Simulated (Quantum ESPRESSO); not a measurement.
# Valence photoemission of 1T-PtS₂ bilayer: which shell makes which peak

1T-PtS₂ bilayer; a = 3.547 Å in the plane. Computed with PBE in Quantum ESPRESSO (a plane-wave cutoff of 544 eV and 12 × 12 × 1 k-points). Each shell's density of states is weighted with its atomic cross section and its angular factor (unpolarised light, analyser at 90°) and broadened (Gaussian of 0.45 eV, Lorentzian of 0.2 eV growing by 0.05 eV per eV of depth). Atoms further below the surface count less.

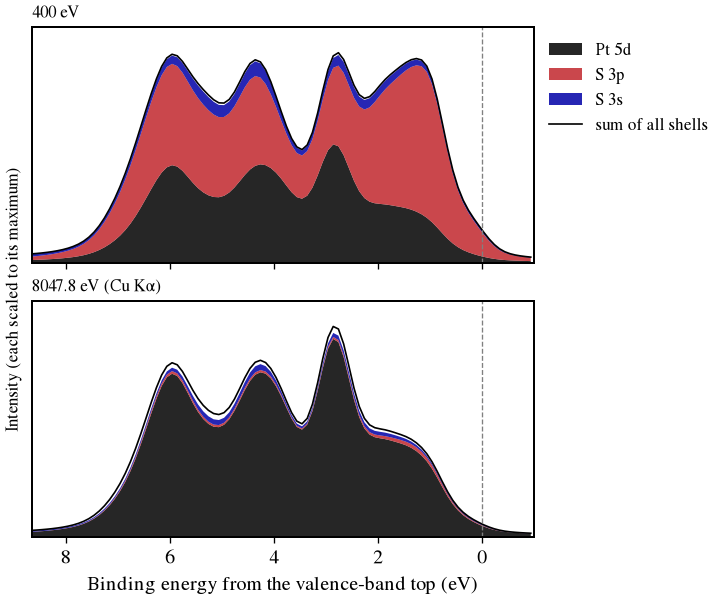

At 400 eV the plotted intensity is a mix of S 3p (53 %) and Pt 5d (41 %). At 8047.8 eV the plotted intensity is almost purely Pt 5d (92 %). The share of Pt 5d grows the most on going to the higher photon energy. Between 400 and 8047.8 eV the cross section per electron falls by a factor of 11000 for S 3p and of 270 for Pt 5d. Another strong line lies outside the plot: S 3s at 13.0 eV (with 400 eV photons).

The levels are Kohn–Sham ones, so measured peaks can lie elsewhere, and satellites and background are missing. Spin–orbit coupling is left out; with Pt it would split and shift some states.

Measured cost of this study's runs, whether or not they are used above (PBE, PtS2, 6 atoms, k-mesh 12×12×1, cutoff 544.2 eV), all on 8 MPI ranks of Arm Neoverse N1, shared host:

| program | run | wall time |
| --- | --- | --- |
| Quantum ESPRESSO's pw.x | SCF | 61 s |
| Quantum ESPRESSO's projwfc.x | projections | 1.6 s |

Each time is that of one step. Some steps read the files of earlier runs, which need not all be listed here.

[This study's Quantum ESPRESSO runs used version 7.5.]
